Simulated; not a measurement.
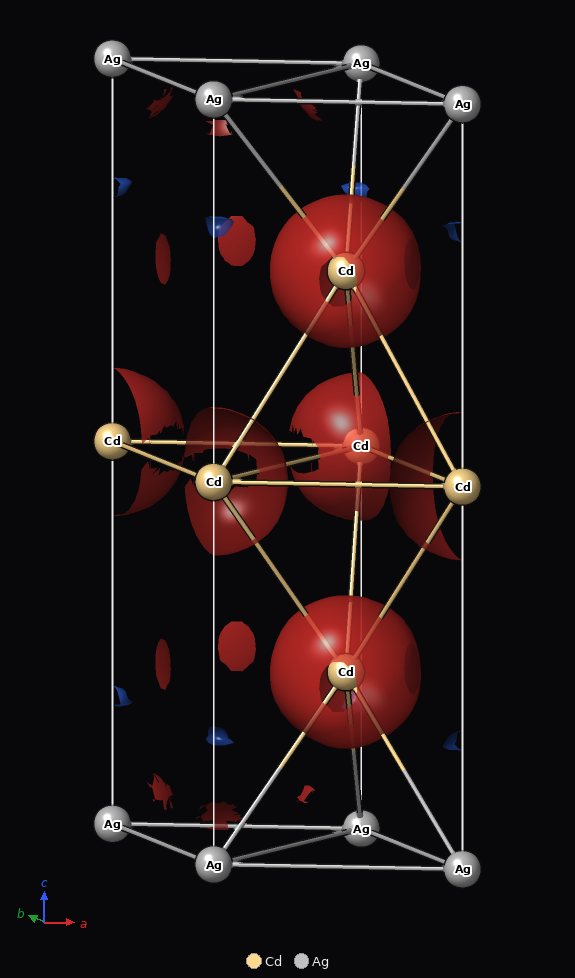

Figure. Cd₃Ag. Density of the crystal less the sum of free-atom densities: blue surfaces at +0.03 and red ones at −0.03 e/Å³, in the conventional cell seen slightly off an axis (the regions close to the nuclei are left out). Cores are masked to 0.9 Å (Cd) and 0.9 Å (Ag).

Space group P-6m2; the calculation finds a residual pressure of about −3 GPa at this fixed cell. The cell comes from a database of computed structures, not from a measurement.

Method: DFT PBEsol, scalar-relativistic, plane waves, PAW.

In a PAW calculation such maps are meaningful between the atoms, not at the nuclei.

```
Cd Ag
1.0
     3.10501    0.00000    0.00000
    -1.55251    2.68902    0.00000
     0.00000    0.00000    9.64634
Cd Ag
3 1
Direct
  0.00000 0.00000 0.50000
  0.66667 0.33333 0.23781
  0.66667 0.33333 0.76219
  0.00000 0.00000 0.00000
```

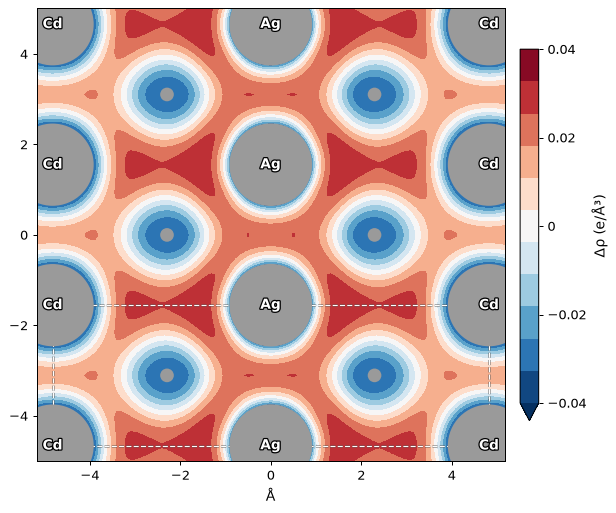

Second picture: a map on the (11̄0) plane of the conventional cell, with grey discs over the atomic cores.

**What does the deformation density say about the bonding?**

Ag–Cd (2.91 Å): Δρ is +0.02 e/Å³ at the midpoint (this contact isn't in the plane drawn).
Cd–Cd (3.10 Å): Δρ is +0.017 e/Å³ at the midpoint.
Ag–Ag (3.11 Å): Δρ is +0.03 e/Å³ at the midpoint.
Over the whole cell, outside the masked cores, the largest gain, 0.03 e/Å³, lies 1.7 Å from a silver nucleus and 1.9 Å from a cadmium one, and the largest loss lies at the edge of the masked core of Cd.
The rearranged charge, half the integral of |Δρ|, is about 0.19 e an atom.

**Metal or insulator at this level?**

It is a metal at this level of theory.

The run took 57 s on 1 thread of Arm Neoverse N1, on a shared host, peak memory 0.42 GiB.
